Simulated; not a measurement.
# Which axis? Three views of GdSi

GdSi in the orthorhombic space group Pnma, a = 7.893 Å, b = 3.834 Å and c = 5.693 Å. This is the relaxed structure, by PBEsol.

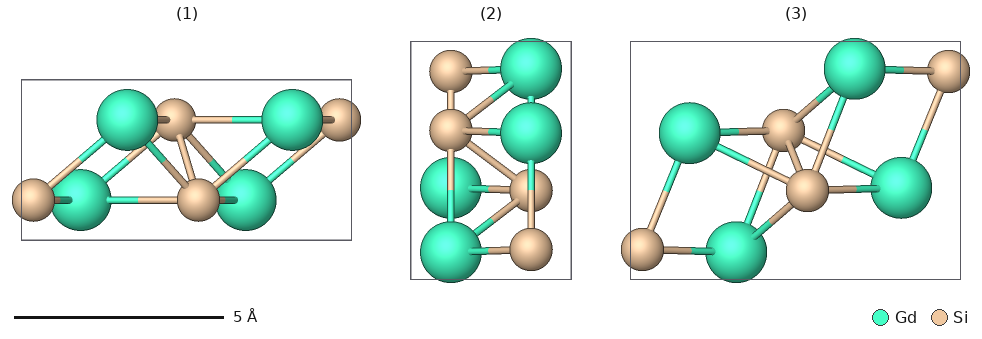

**Panel (1) looks down which axis?** Down c: its outline is spanned by a and b (7.89 by 3.83 Å), which the scale bar confirms.

**Panel (2) looks down which axis?** Down a: its outline is spanned by b and c (3.83 by 5.69 Å), which the scale bar confirms.

**Panel (3) looks down which axis?** Down b: its outline is spanned by a and c (7.89 by 5.69 Å), which the scale bar confirms.

Whether GdSi takes this structure at room conditions isn't tested here.

Run time: 2.9 min on 4 threads of Arm Neoverse V2, shared host (cell relaxation, PBEsol, spin-polarised, GdSi, 8 atoms, k-mesh 5×10×7, cutoff 420 eV).
